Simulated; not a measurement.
Single-point calculation of Cu

The run: single-point calculation of Cu (3 atoms in the cell). Method and program: DFT r2SCAN, scalar-relativistic, plane waves, PAW, no spin polarisation.

The structure derives from a Materials Project entry. It belongs to a series of runs on one base structure; here: band edges of the strained film's bulk. Figures and captions count atoms from 1; the log counts them from 0 in places.

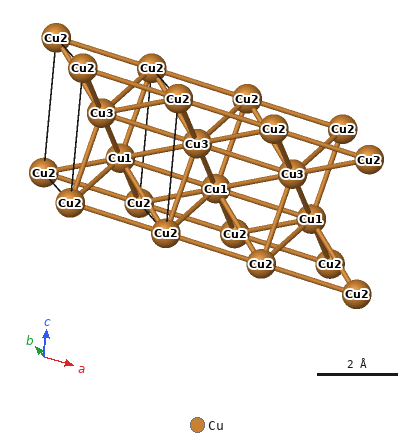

Fig. 1: The structure as given in the input (ball-and-stick view of the reduced cell, repeated 3 × 1 × 1, seen slightly off an axis; atoms are numbered from 1 in the order of the input). Near neighbours in the crystal (not all of them lie inside the picture): Cu has 12 Cu at 2.41 to 2.55 Å.

## The input
```yaml
crystal:
  lattice:
    - [4.1772267333, 0.0, -0.0049859679]
    - [-2.0886133667, 3.6175870454, 0.0024929839]
    - [-1.3950183111, 0.0, 2.1376507875]
  atoms:
    - { symbol: Cu, position: [0.3333333333, 0.6666666667, 0.0] }
    - { symbol: Cu, position: [0.0, 0.0, 0.0] }
    - { symbol: Cu, position: [0.6666666667, 0.3333333333, 0.0] }
basis:
  ecutwfc: 500
kpoints:
  mp_grid: { grid: [9, 9, 16] }
hamiltonian:
  xc: r2scan
scf:
  occupations: { method: gaussian, width: 0.1 }
output:
  forces: true
  stress: true
  eigenvalues: true
```

Command:
```bash
dft run input.yaml --threads 8 --pin off --max-ram 20480MiB --backend cpu --events-out ev --progress --plain --runs-dir out
```

## Log
```
Engine: dft, aarch64-unknown-linux-gnu
Pseudopotentials: kind: paw
Pseudopotential: Cu, paw, valence charge 19, recommended cutoff 500 eV (meta_gga), Cu.paw
Functional definition: r2SCAN
  parameter k0 = 0.174
  parameter k1 = 0.065
  parameter a1 = 4.9479
  exchange = r2scan_x(k0 = k0, k1 = k1, a1 = a1)
  correlation = r2scan_c
Crystal: 3 atoms, lattice volume = 32.278 Å³
Basis set: ecut = 500 eV, 817 PW (Γ), exchange–correlation on 128×128×80 points (64 copies of the dense FFT grid, shifted against one another)
Bands: 35, of which v1, the nominal top of the filled ones, is band 29 counted from 1 (28 counted from 0)
Symmetry: 12 space group operations
Space group: C2/m (ITA 12), of the structure as read, at distance tolerance 3.2e-5 Å
k-points: 365 of 1296
Non-local potential: Cu, projectors of the file, l = 0: 3, l = 1: 2, l = 2: 3, l = 3: 1
PAW form: soft (Blöchl's): semilocal exchange-correlation on the pseudo side does not see the compensation charge
PAW frozen core: Cu, regenerated for the run's functional (the file was generated under x = pbe(κ = 0.804, μ = 0.2195149727645171), c = pbe(β = 0.06672455060314922))
PAW one-centre angular grid: Cu, 590 points (default); XC on 160 Gauss nodes
Initial density: superposition of atomic densities (neutral atoms: chi_scale 0, normalization atom), corrected by the library's trained network
Initial wavefunctions: pseudopotential atomic-orbital guess
Functional: x = r2scan, c = r2scan; τ floored in thin density (d = 2e-4 eV/Å³)
SCF iter   1: F=—  HF=-19893.589276 eV  |F-HF|=—  |Δ(HF+E_count)|=         —  Δρ=4.04e-2  dr2=2.84e-1  dr2_τ=1.96e-3  ethr=1.77e-3  ⟨swp⟩=5.0  Hψ=41802  notcnv=0  defer=194
preconditioner: auto → Kerker (q_TF=auto, 3.000 Å⁻¹)  [metal: Δε(μ)=0.001 eV  Ē_g=12.532 eV  σ=0.100 eV  W_gap=0.01  n_scr=12 (ndim 8)  ℏωp=37.5 eV  f_vac=0.000  D(μ)=0.58/eV (n_scr^D=2)]
SCF iter   2: F=—  HF=-19893.557048 eV  |F-HF|=—  |Δ(HF+E_count)|=   3.22e-2  Δρ=8.59e-3  dr2=7.02e-3  dr2_τ=3.51e-3  ethr=4.97e-4  ⟨swp⟩=2.0  Hψ=23082  notcnv=0  defer=628
SCF iter   3: F=—  HF=-19893.543484 eV  |F-HF|=—  |Δ(HF+E_count)|=   1.36e-2  Δρ=9.89e-3  dr2=2.07e-2  dr2_τ=1.27e-4  ethr=1.23e-5  ⟨swp⟩=2.0  Hψ=24293  notcnv=0  defer=628
SCF iter   4: F=—  HF=-19893.538335 eV  |F-HF|=—  |Δ(HF+E_count)|=   5.15e-3  Δρ=2.05e-3  dr2=1.11e-3  dr2_τ=5.56e-5  ethr=1.23e-5  ⟨swp⟩=2.2  Hψ=18689  notcnv=0  defer=626
SCF iter   5: F=—  HF=-19893.538607 eV  |F-HF|=—  |Δ(HF+E_count)|=   2.72e-4  Δρ=9.47e-4  dr2=2.28e-4  dr2_τ=3.26e-6  ethr=1.95e-6  ⟨swp⟩=2.0  Hψ=18195  notcnv=0  defer=626
SCF iter   6: F=—  HF=-19893.538591 eV  |F-HF|=—  |Δ(HF+E_count)|=   1.59e-5  Δρ=1.71e-4  dr2=8.14e-6  dr2_τ=8.34e-8  ethr=3.99e-7  ⟨swp⟩=2.0  Hψ=16404  notcnv=0  defer=626
SCF iter   7: F=—  HF=-19893.538582 eV  |F-HF|=—  |Δ(HF+E_count)|=   8.42e-6  Δρ=3.27e-5  dr2=2.68e-7  dr2_τ=1.39e-9  ethr=1.43e-8  ⟨swp⟩=2.0  Hψ=17212  notcnv=0  defer=626
SCF iter   8: F=-19893.538583 eV  HF=-19893.538583 eV  |F-HF|=3.69e-9  |Δ(HF+E_count)|=   1.22e-7  Δρ=5.45e-6  dr2=6.20e-9  dr2_τ=6.76e-11  ethr=1.75e-10  ⟨swp⟩=7.9  Hψ=48516  notcnv=0
SCF 1 converged in 8 iterations: F = -19893.538583 eV  dr2 = 6.20e-9
  greatest PAW one-centre occupation: 1.000 electrons in one spin orbital (limit 2), on the Cu atom at site 2 (counted from 0), in its partial waves of l = 0
```

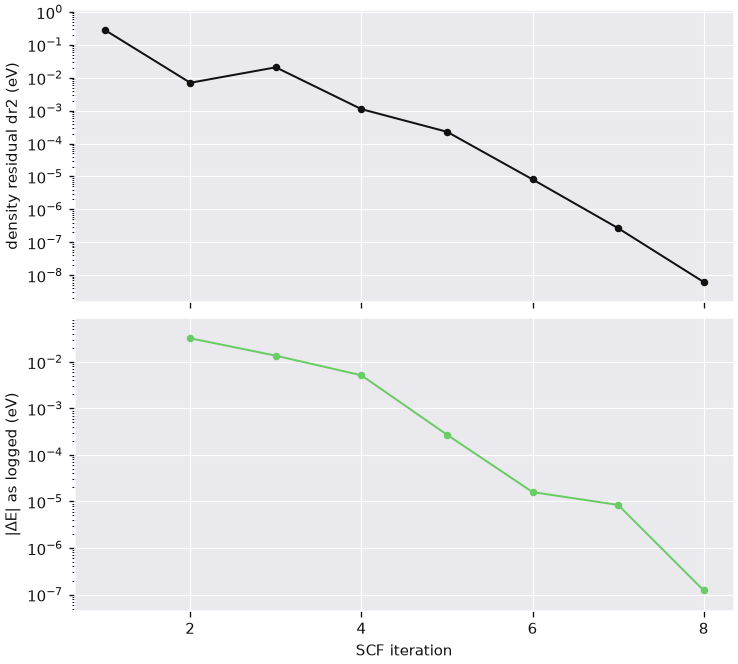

Fig. 2: Convergence of the self-consistent field: density residual dr2 and size of the energy change against the SCF iteration. The residual comes down, with one marked jump up, by a factor of about 3, at step 3.

```
SCF converged after 8 iterations
Free energy (F): -19893.538583 eV
Harris-Foulkes:  -19893.538583 eV  (|F-HF|=3.69e-9)
Internal energy: -19893.535329 eV  (E = F + TS)
E sigma→0 (E₀):  -19893.536956 eV
Entropy (-TS):   -0.003254 eV (-1.085 meV/atom)
Fermi energy:    18.711113 eV
--- Per-component energies (eV) ---
  E_band       = -1055.401508
  E_kinetic    = 903.004784
  E_local      = -11683.036727  (includes V_loc(G=0)·N_el)
  E_nonlocal   = 1184.852366
  E_hartree    = 5179.884656
  E_xc         = -253.669905
  E_vxc        = -377.515620  (∫ρ·V_xc dr)
  E_paw        = -5032.491737  (= ΣΔE_a)
  E_vpaw       = -1469.719377  (= ΣTr[D̂ρ^β])
  E_aug_tail   = 0.000432  (compensation charges beyond the density's cutoff)
  E_vtau       = 27.234360  (kinetic-family band-sum trace: ∫τ·v_τ [+ j·A + Jᵃ·Aᵃ] dr)
  E_ewald      = -10191.175874
  E_core_change = -0.903324  (= ΣΔE_core)
  E_smearing   = -0.003254  (= −TS)
  E_closure    = 0.000000  (closes the sum)
  Σ components = -19893.538583   (vs F -19893.538583, Δ=0.00e0)
--- Forces (eV/Å), atoms counted from 1 ---
  atom   1  Cu     0.00000000     0.00000000     0.00000000
  atom   2  Cu     0.00000000     0.00000000     0.00000000
  atom   3  Cu     0.00000000    -0.00000000     0.00000000
  max |Σ_I F_I| component: 1.93e-27 eV/Å
--- Stress (GPa, compression-positive) ---
       19.822696      -0.000000      -0.066817
       -0.000000      19.966159      -0.000000
       -0.066817      -0.000000      -0.048591
  P = ⅓ Tr σ = 13.2468 GPa (132.468 kbar)
--- Band table (eV; the first three rows and the last of 365) ---
  k-point 0: bands = ["-98.0348", "-98.0038", "-98.0038", "-53.9003", "-53.9003", "-53.8904", "-53.8904", "-53.7876", "-53.7876", "-53.7720", "-53.7719", "-53.7549", "8.1679", "14.1453", "14.1453", "14.2329", "14.2329", "14.9050", "14.9676", "14.9676", "15.3308", "15.3327", "15.9372", "15.9372", "16.2328", "16.2414", "16.6178", "16.6178", "22.9249", "22.9249", "25.4524", "25.4524", "28.4874", "28.4874", "35.9684"]
  k-point 1: bands = ["-98.0342", "-98.0039", "-98.0039", "-53.9020", "-53.9020", "-53.8885", "-53.8885", "-53.7878", "-53.7878", "-53.7725", "-53.7724", "-53.7596", "8.3086", "14.1666", "14.1666", "14.2365", "14.2365", "14.8806", "14.9312", "14.9312", "15.3426", "15.3444", "15.9012", "15.9012", "16.2360", "16.2441", "16.6737", "16.6737", "22.9616", "22.9616", "25.1764", "25.1764", "29.0668", "29.0668", "34.7121"]
  k-point 2: bands = ["-98.0326", "-98.0039", "-98.0039", "-53.9042", "-53.9042", "-53.8860", "-53.8860", "-53.7881", "-53.7881", "-53.7741", "-53.7739", "-53.7726", "8.7244", "14.1999", "14.1999", "14.2539", "14.2539", "14.8169", "14.8588", "14.8588", "15.3675", "15.3690", "15.8516", "15.8516", "16.2551", "16.2616", "16.7601", "16.7601", "23.0398", "23.0398", "24.7727", "24.7727", "30.4011", "30.4011", "32.7677"]
  k-point 364: bands = ["-98.0236", "-98.0091", "-98.0091", "-53.9304", "-53.9304", "-53.8408", "-53.8173", "-53.8173", "-53.7925", "-53.7842", "-53.7842", "-53.7663", "10.2147", "13.2155", "13.2155", "14.6545", "14.7061", "14.7061", "15.3120", "15.3120", "15.5513", "15.6328", "15.6328", "15.7445", "15.8594", "16.3819", "16.8601", "16.8601", "18.6403", "18.6403", "25.5730", "25.5730", "35.3781", "35.3781", "37.6962"]
```

## Key numbers

| quantity | value |
| --- | --- |
| outcome | converged |
| space group (tolerance 0.01 Å) | R-3m (166) |
| electrons treated | 57 |
| free energy | −19893.5386 eV |
| Fermi energy | 18.711 eV |
| gap on the k-point mesh | none (metallic) |
| pressure | 13.25 GPa |
| largest force (length of the vector) | under 0.001 eV/Å |
| hardware | 8 threads of Arm Neoverse V2, 24 GiB of memory available, shared host |
| wall time | 5.1 s (CPU time 38 s) |
| peak memory | 0.75 GiB |
